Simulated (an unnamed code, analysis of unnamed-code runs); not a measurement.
# KSc2F7 (Cmmm): the host for defect calculations, part 3 of 3

Aim: the runs on the perfect crystal KSc2F7 (Cmmm) that a defect calculation needs first.

unnamed code; plane-wave PAW DFT, PBEsol; relaxation of the host's cell and atoms (the session's first sound run).

So far. Step 3 (Dielectric tensors of the host): The principal values of the electronic dielectric tensor are 2.39, 2.40 and 2.50. The principal values of the static dielectric tensor are 8.52, 9.41 and 12.71.

## (7) Defect free supercell relaxed from displaced atoms

This step: plane-wave PAW DFT, PBEsol; relaxation of the defect-free supercell from random displacements, a test of the host's stability (unnamed code).

pristine.rattled/input.yaml reads:

```yaml
crystal:
  lattice:
    - [0.0, 10.5845835562, 4.0348712247]
    - [6.5069979135, 0.0, 4.0348712247]
    - [6.5069979135, 10.5845835562, 0.0]
  atoms:
    - { symbol: K, position: [0.0, 0.0, 0.0] }
    - { symbol: K, position: [0.0, 0.0, 0.5] }
    - { symbol: K, position: [0.5, 0.5, 0.0] }
    - { symbol: K, position: [0.5, 0.5, 0.5] }
    - { symbol: Sc, position: [0.0965324387, 0.4034675613, 0.0965324387] }
    - { symbol: Sc, position: [0.0965324387, 0.4034675613, 0.5965324387] }
    - { symbol: Sc, position: [0.5965324387, 0.9034675613, 0.0965324387] }
    - { symbol: Sc, position: [0.5965324387, 0.9034675613, 0.5965324387] }
    - { symbol: Sc, position: [0.4034675613, 0.0965324387, 0.4034675613] }
    - { symbol: Sc, position: [0.4034675613, 0.0965324387, 0.9034675613] }
    - { symbol: Sc, position: [0.9034675613, 0.5965324387, 0.4034675613] }
    - { symbol: Sc, position: [0.9034675613, 0.5965324387, 0.9034675613] }
    - { symbol: F, position: [0.3511257484, 0.6488742516, 0.3511257484] }
    - { symbol: F, position: [0.3511257484, 0.6488742516, 0.8511257484] }
    - { symbol: F, position: [0.8511257484, 0.1488742516, 0.3511257484] }
    - { symbol: F, position: [0.8511257484, 0.1488742516, 0.8511257484] }
    - { symbol: F, position: [0.1488742516, 0.8511257484, 0.1488742516] }
    - { symbol: F, position: [0.1488742516, 0.8511257484, 0.6488742516] }
    - { symbol: F, position: [0.6488742516, 0.3511257484, 0.1488742516] }
    - { symbol: F, position: [0.6488742516, 0.3511257484, 0.6488742516] }
    - { symbol: F, position: [0.0831386799, 0.4168613201, 0.2721397751] }
    - { symbol: F, position: [0.0831386799, 0.4168613201, 0.7721397751] }
    - { symbol: F, position: [0.5831386799, 0.9168613201, 0.2721397751] }
    - { symbol: F, position: [0.5831386799, 0.9168613201, 0.7721397751] }
    - { symbol: F, position: [0.4168613201, 0.0831386799, 0.2278602249] }
    - { symbol: F, position: [0.4168613201, 0.0831386799, 0.7278602249] }
    - { symbol: F, position: [0.9168613201, 0.5831386799, 0.2278602249] }
    - { symbol: F, position: [0.9168613201, 0.5831386799, 0.7278602249] }
    - { symbol: F, position: [0.2278602249, 0.2721397751, 0.4168613201] }
    - { symbol: F, position: [0.2278602249, 0.2721397751, 0.9168613201] }
    - { symbol: F, position: [0.7278602249, 0.7721397751, 0.4168613201] }
    - { symbol: F, position: [0.7278602249, 0.7721397751, 0.9168613201] }
    - { symbol: F, position: [0.2721397751, 0.2278602249, 0.0831386799] }
    - { symbol: F, position: [0.2721397751, 0.2278602249, 0.5831386799] }
    - { symbol: F, position: [0.7721397751, 0.7278602249, 0.0831386799] }
    - { symbol: F, position: [0.7721397751, 0.7278602249, 0.5831386799] }
    - { symbol: F, position: [0.0, 0.5, 0.0] }
    - { symbol: F, position: [0.0, 0.5, 0.5] }
    - { symbol: F, position: [0.5, 0.0, 0.0] }
    - { symbol: F, position: [0.5, 0.0, 0.5] }
basis:
  ecutwfc: 420
  xc_grid: 2
hamiltonian:
  xc: pbesol
kpoints:
  mp_grid: { grid: [1, 1, 1] }
scf:
  occupations: { method: fermi_dirac, width: 0.01 }
  max_iter: 80
output:
  forces: true
relax:
  f_tol: 0.01
  max_steps: 120
  random_displacement: { amplitude: 0.08, seed: 5335 }
checkpoint:
  write: "../pristine.rattled.run"
  compress: false
  write_wavefunctions: false
  write_every: 100000
```

Started as:

```bash
$ dft run input.yaml --threads 4 --pin off --max-ram 7536MiB --backend cpu --events-out ev --progress --plain --runs-dir out
```

Numbers of over 12 decimals in the logs are rounded to 6 here.

The program printed:

```text
[...]
Crystal: 40 atoms, lattice volume = 555.794 Å³
Basis set: ecut = 420 eV, 10867 PW (Γ), exchange–correlation on 160×108×180 points (8 copies of the dense FFT grid, shifted against one another)
Bands: 200, of which v1, the nominal top of the filled ones, is band 160 counted from 1 (159 counted from 0)
Symmetry: 1 space group operations
k-points: 1
[...]
SCF iter   1: F=—  HF=-45438.649873 eV  |F-HF|=—  |Δ(HF+E_count)|=         —  Δρ=1.42e-2  dr2=7.13e-1  ethr=1.77e-3  ⟨swp⟩=6.0  Hψ=738  notcnv=0  defer=16
[...]
SCF iter   7: F=-45438.452392 eV  HF=-45438.452392 eV  |F-HF|=3.35e-8  |Δ(HF+E_count)|=   7.93e-6  Δρ=1.38e-5  dr2=9.12e-7  ethr=7.81e-10  ⟨swp⟩=4.0  Hψ=566  notcnv=0
SCF 1 converged in 7 iterations: F = -45438.452392 eV  dr2 = 9.12e-7
[...]
relax step   1: F+E_penalty+E_count = -45438.45239239 eV  Δ(F+E_penalty+E_count) = +0.000e0 eV  max|allowed force component| = 2.601e0 eV/Å  Δτ_max = 0.0000 Å  (7 SCF iters, dr2 threshold 2.50e-6 eV, accepted)
[...]
relax step   2: F+E_penalty+E_count = -45439.46875747 eV  Δ(F+E_penalty+E_count) = -1.016e0 eV  max|allowed force component| = 9.466e-1 eV/Å  Δτ_max = 0.1946 Å  (7 SCF iters, dr2 threshold 1.00e-4 eV, accepted)
relax step   3: F+E_penalty+E_count = -45439.75077970 eV  Δ(F+E_penalty+E_count) = -2.820e-1 eV  max|allowed force component| = 5.582e-2 eV/Å  Δτ_max = 0.2000 Å  (7 SCF iters, dr2 threshold 5.60e-5 eV, accepted)
relax step   4: F+E_penalty+E_count = -45439.77217082 eV  Δ(F+E_penalty+E_count) = -2.139e-2 eV  max|allowed force component| = 2.552e-2 eV/Å  Δτ_max = 0.2000 Å  (8 SCF iters, dr2 threshold 1.95e-7 eV, accepted)
relax step   5: F+E_penalty+E_count = -45439.76601921 eV  Δ(F+E_penalty+E_count) = +6.152e-3 eV  max|allowed force component| = 7.036e-2 eV/Å  Δτ_max = 0.1841 Å  (9 SCF iters, rejected (line search))
relax step   6: F+E_penalty+E_count = -45439.77997522 eV  Δ(F+E_penalty+E_count) = -7.804e-3 eV  max|allowed force component| = 1.058e-2 eV/Å  Δτ_max = 0.0886 Å  (8 SCF iters, accepted)
relax step   7: F+E_penalty+E_count = -45439.77947907 eV  Δ(F+E_penalty+E_count) = +4.961e-4 eV  max|allowed force component| = 2.567e-2 eV/Å  Δτ_max = 0.0954 Å  (7 SCF iters, rejected (line search))
relax step   8: F+E_penalty+E_count = -45439.78125471 eV  Δ(F+E_penalty+E_count) = -1.279e-3 eV  max|allowed force component| = 1.607e-2 eV/Å  Δτ_max = 0.0466 Å  (7 SCF iters, accepted)
relax step   9: F+E_penalty+E_count = -45439.78068210 eV  Δ(F+E_penalty+E_count) = +5.726e-4 eV  max|allowed force component| = 5.081e-2 eV/Å  Δτ_max = 0.0327 Å  (6 SCF iters, rejected (line search))
SCF iter   1: F=—  HF=-45439.781660 eV  |F-HF|=—  |Δ(HF+E_count)|=         —  Δρ=1.06e-3  dr2=2.38e-3  ethr=7.48e-6  ⟨swp⟩=3.0  Hψ=374  notcnv=0  defer=33
[...]
SCF iter   6: F=-45439.781416 eV  HF=-45439.781415 eV  |F-HF|=6.30e-8  |Δ(HF+E_count)|=   2.10e-7  Δρ=3.01e-6  dr2=5.41e-8  ethr=3.13e-11  ⟨swp⟩=4.0  Hψ=591  notcnv=0
SCF 10 converged in 6 iterations: F = -45439.781416 eV  dr2 = 5.41e-8
relax step  10: F+E_penalty+E_count = -45439.78141554 eV  Δ(F+E_penalty+E_count) = -1.608e-4 eV  max|allowed force component| = 1.228e-3 eV/Å  Δτ_max = 0.0112 Å  (6 SCF iters, accepted)
SCF converged after 6 iterations
Free energy (F): -45439.781416 eV
[...]
Internal energy: -45439.781416 eV  (E = F + TS)
E sigma→0 (E₀):  -45439.781416 eV
Fermi energy:    5.268615 eV
[...]
--- Forces (eV/Å), atoms counted from 1 ---
  atom   1  K     -0.00019688    -0.00000846     0.00009322
  atom   2  K      0.00011419     0.00001862    -0.00009187
  atom   3  K     -0.00007154    -0.00005214    -0.00010376
  atom   4  K      0.00015043     0.00007527     0.00014360
  atom   5  Sc    -0.00000667    -0.00005803     0.00012113
  atom   6  Sc    -0.00001285     0.00015157    -0.00024558
  atom   7  Sc     0.00001278     0.00014277     0.00025659
  atom   8  Sc    -0.00009200    -0.00006496    -0.00014759
  atom   9  Sc    -0.00000547     0.00013900     0.00000102
  atom  10  Sc     0.00003231    -0.00008151     0.00003538
  atom  11  Sc     0.00000877    -0.00020772    -0.00004234
  atom  12  Sc    -0.00004356     0.00000589    -0.00004809
  atom  13  F      0.00005789    -0.00032296     0.00021548
  atom  14  F     -0.00002129     0.00041404    -0.00007134
  atom  15  F      0.00002910    -0.00023122    -0.00021631
  atom  16  F     -0.00008831     0.00045305     0.00006400
  atom  17  F     -0.00003689     0.00040837     0.00026114
  atom  18  F      0.00002547    -0.00044400    -0.00017692
  atom  19  F     -0.00002113     0.00031449    -0.00012797
  atom  20  F      0.00007423    -0.00051886     0.00005890
  atom  21  F      0.00004901    -0.00011865    -0.00040770
  atom  22  F      0.00016725    -0.00001324     0.00045299
  atom  23  F      0.00018974     0.00011452    -0.00008977
  atom  24  F      0.00001759    -0.00002818     0.00005268
  atom  25  F      0.00003956    -0.00023021     0.00004689
  atom  26  F     -0.00009944    -0.00016771    -0.00010895
  atom  27  F     -0.00022291     0.00012273     0.00038800
  atom  28  F     -0.00004997     0.00003396    -0.00034011
  atom  29  F     -0.00007387     0.00004329    -0.00005251
  atom  30  F      0.00008005    -0.00011566    -0.00005165
  atom  31  F      0.00027008    -0.00001535     0.00037275
  atom  32  F      0.00010376     0.00006447    -0.00025349
  atom  33  F     -0.00006167     0.00019582    -0.00022644
  atom  34  F     -0.00019049     0.00012106     0.00031620
  atom  35  F     -0.00019096    -0.00010578    -0.00002248
  atom  36  F     -0.00001972    -0.00000715    -0.00009206
  atom  37  F     -0.00005176    -0.00005916    -0.00007307
  atom  38  F      0.00002624     0.00001453     0.00015202
  atom  39  F      0.00006770     0.00009795     0.00119406
  atom  40  F      0.00003633    -0.00008002    -0.00122784
  max |Σ_I F_I| component: 8.20e-6 eV/Å
--- Relaxed structure (10 steps of the walk, 7 accepted, 0 SCFs on fresh bases) ---
  F+E_penalty+E_count = -45439.78141554 eV   max|allowed force component| = 1.228e-3 eV/Å
  atoms:
    - { symbol: K, position: [0.011652, 0.011264, -0.011803] }
    - { symbol: K, position: [-0.011915, -0.012442, 0.511679] }
    - { symbol: K, position: [0.488032, 0.487614, 0.011813] }
    - { symbol: K, position: [0.511722, 0.511192, 0.488034] }
    - { symbol: Sc, position: [0.086347, 0.393206, 0.106137] }
    - { symbol: Sc, position: [0.106077, 0.412940, 0.586403] }
    - { symbol: Sc, position: [0.606045, 0.912862, 0.086472] }
    - { symbol: Sc, position: [0.586416, 0.893232, 0.606103] }
    - { symbol: Sc, position: [0.393695, 0.085949, 0.413395] }
    - { symbol: Sc, position: [0.413330, 0.105581, 0.893760] }
    - { symbol: Sc, position: [0.913407, 0.605613, 0.393719] }
    - { symbol: Sc, position: [0.893669, 0.585880, 0.913455] }
    - { symbol: F, position: [0.366345, 0.651128, 0.348109] }
    - { symbol: F, position: [0.347828, 0.633261, 0.866185] }
    - { symbol: F, position: [0.848143, 0.132944, 0.366285] }
    - { symbol: F, position: [0.866005, 0.151469, 0.847978] }
    - { symbol: F, position: [0.151591, 0.865885, 0.133553] }
    - { symbol: F, position: [0.133728, 0.847358, 0.651873] }
    - { symbol: F, position: [0.633404, 0.347678, 0.151768] }
    - { symbol: F, position: [0.651941, 0.365539, 0.633693] }
    - { symbol: F, position: [0.069178, 0.404695, 0.286640] }
    - { symbol: F, position: [0.094576, 0.430100, 0.761237] }
    - { symbol: F, position: [0.594915, 0.930457, 0.260877] }
    - { symbol: F, position: [0.568830, 0.904371, 0.786964] }
    - { symbol: F, position: [0.404838, 0.068360, 0.238980] }
    - { symbol: F, position: [0.430931, 0.094454, 0.712887] }
    - { symbol: F, position: [0.930566, 0.594114, 0.213227] }
    - { symbol: F, position: [0.905156, 0.568706, 0.738634] }
    - { symbol: F, position: [0.212864, 0.260453, 0.430907] }
    - { symbol: F, position: [0.238865, 0.286448, 0.904912] }
    - { symbol: F, position: [0.738636, 0.786112, 0.405198] }
    - { symbol: F, position: [0.713129, 0.760610, 0.930704] }
    - { symbol: F, position: [0.261066, 0.212654, 0.094706] }
    - { symbol: F, position: [0.286588, 0.238182, 0.569184] }
    - { symbol: F, position: [0.786900, 0.738387, 0.068933] }
    - { symbol: F, position: [0.760932, 0.712415, 0.594904] }
    - { symbol: F, position: [-0.044101, 0.455433, 0.043905] }
    - { symbol: F, position: [0.043877, 0.543411, 0.455927] }
    - { symbol: F, position: [0.543034, 0.042569, -0.043230] }
    - { symbol: F, position: [0.456692, -0.043774, 0.543113] }
```

Run time: 18 s. Hardware: 4 threads of Intel Xeon Platinum 8488C (Sapphire Rapids), shared host; peak memory 0.92 GiB; 62 s of CPU time.

Step by step:

```csv
step,energy less that of the first step (eV),largest force component (eV/Å)
1,0.0000,2.6012
2,-1.0164,0.9466
3,-1.2984,0.0558
4,-1.3198,0.0255
5,-1.3136,0.0704
6,-1.3276,0.0106
7,-1.3271,0.0257
8,-1.3289,0.0161
9,-1.3283,0.0508
10,-1.3290,0.0012
```

Relaxation steps 5, 7, 9 were tried and not accepted.

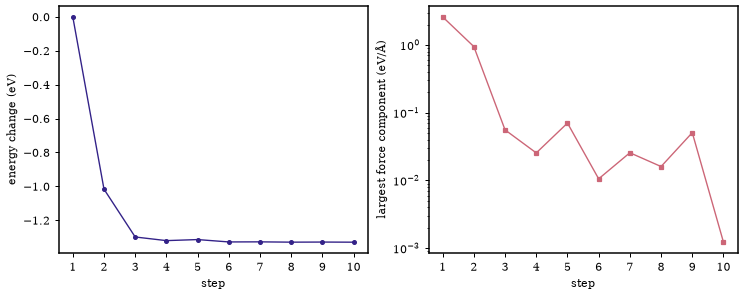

Energy and largest force along the relaxation.

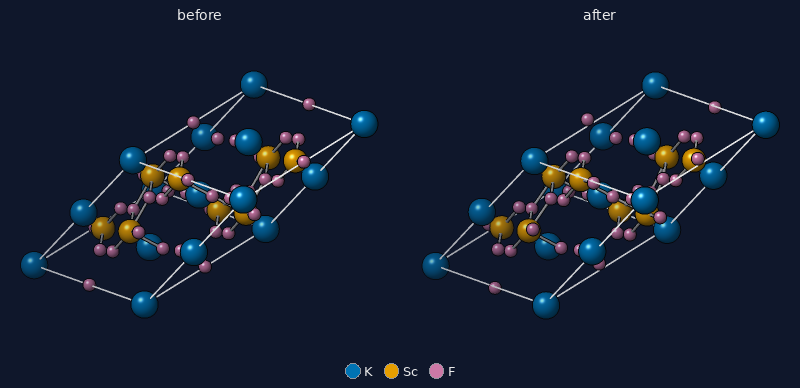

The structure before and after the relaxation, drawn at the same scale. Bonds to atoms that aren't drawn are left out.

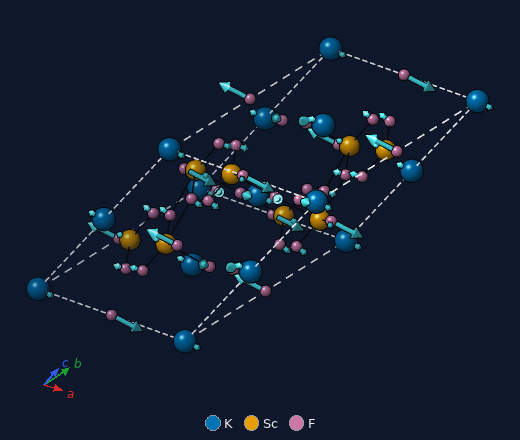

Displacements in the relaxation from the typed sites, exaggerated, the mean shift taken out; the longest in the cell stands for 0.36 Å. Bonds to atoms that aren't drawn are left out. Some periodic images of atoms are drawn too.

The atoms that moved most (Å, from the sites as typed, ahead of the random displacement, the mean shift of all atoms taken out):

```csv
atom,dx,dy,dz,length
F38,0.000,0.000,0.355,0.355
F37,0.000,0.000,-0.355,0.355
F40,0.000,0.000,-0.348,0.348
F39,0.000,0.000,0.348,0.348
F17,0.001,-0.131,0.073,0.150
F13,-0.001,0.131,0.073,0.150
F19,0.001,-0.131,-0.073,0.150
F15,-0.001,0.131,-0.073,0.150
```

The relaxed structure:

```
K Sc F
1.0
     0.00000   10.58458    4.03487
     6.50700    0.00000    4.03487
     6.50700   10.58458    0.00000
K Sc F
4 8 28
Cartesian
  -0.0035 -0.0016 0.0925
  3.2485 5.2898 -0.0983
  3.2498 5.2907 3.9366
  6.5020 10.5820 4.1273
  3.2492 2.0374 1.9349
  6.5027 7.3296 2.0942
  6.5027 7.3300 6.1286
  9.7562 12.6223 5.9702
  3.2492 8.5427 1.9353
  6.5027 13.8350 2.0937
  6.5027 13.8354 6.1291
  9.7562 19.1277 5.9698
  6.5020 7.5622 4.1054
  9.7569 12.8498 3.9586
  3.2485 12.8542 3.9586
  6.5034 18.1418 4.1054
  6.5033 3.0181 4.1054
  9.7555 8.3153 3.9586
  3.2499 8.3107 3.9585
  6.5020 13.6079 4.1054
  4.4985 3.7662 1.9120
  7.7520 9.0584 2.1170
  7.7520 9.0582 6.1547
  11.0055 14.3505 5.9442
  1.9999 6.8145 1.9093
  5.2534 12.1068 2.1199
  5.2534 12.1066 6.1519
  8.5069 17.3988 5.9468
  4.4987 6.8141 1.9098
  7.7522 12.1064 2.1196
  7.7518 12.1070 6.1522
  11.0054 17.3993 5.9463
  2.0000 3.7657 1.9114
  5.2535 9.0580 2.1174
  5.2532 9.0586 6.1543
  8.5067 14.3510 5.9448
  3.2492 -0.0021 1.6597
  6.5027 5.2902 2.3696
  -0.0043 5.2902 2.3628
  3.2492 10.5825 1.6661
```

The relaxation ends 33 meV an atom lower than the displaced start, with a largest force component of 0.0012 eV/Å.

## (8) Outcome

- primitive cell vectors, lengths: 6.212, 6.212, 4.035 Å
- electronic dielectric constant: principal values (2.39, 2.40, 2.50)
- static dielectric constant: principal values (8.52, 9.41, 12.71)
- gap on the k-mesh of the response run (PBEsol): 5.91 eV
- supercell relaxed in its symmetry less the displaced and relaxed one: 0.025 eV
- energy an atom at the zone centre alone less that on the dense mesh: 0.013 eV

What this shows: Step 6: First to last step the energy falls by 0.030 eV; the largest move, 0.08 Å, is that of F17 and 7 other atoms alike. Step 7: The energy fell by 1.329 eV from the randomly displaced start; against the sites as typed, F38 ends farthest off, by 0.36 Å, once the mean shift is taken out. The displaced cell ends 0.025 eV lower and has lost symmetry (within 0.06 Å): a slightly distorted structure lies below the symmetric one at these k-points. The k-mesh can miss the band edges, so this gap is an upper bound at this level. All at zero temperature.

[Logs are printed without paths, hosts, clocks, repeated set-up lines and the standing remarks that a program may print on its own settings, such as how far it seeks lower states.]

[Hosts, paths, dates, database ids (printed as entryN), source tags and the programs' standing remarks are cut or masked in the printed files.]

[Runs of the host that timed out are not shown.]

[For some hosts the program warned that the k-mesh of the response run may be too coarse for force constants and the static dielectric constant; such warnings are not always shown.]
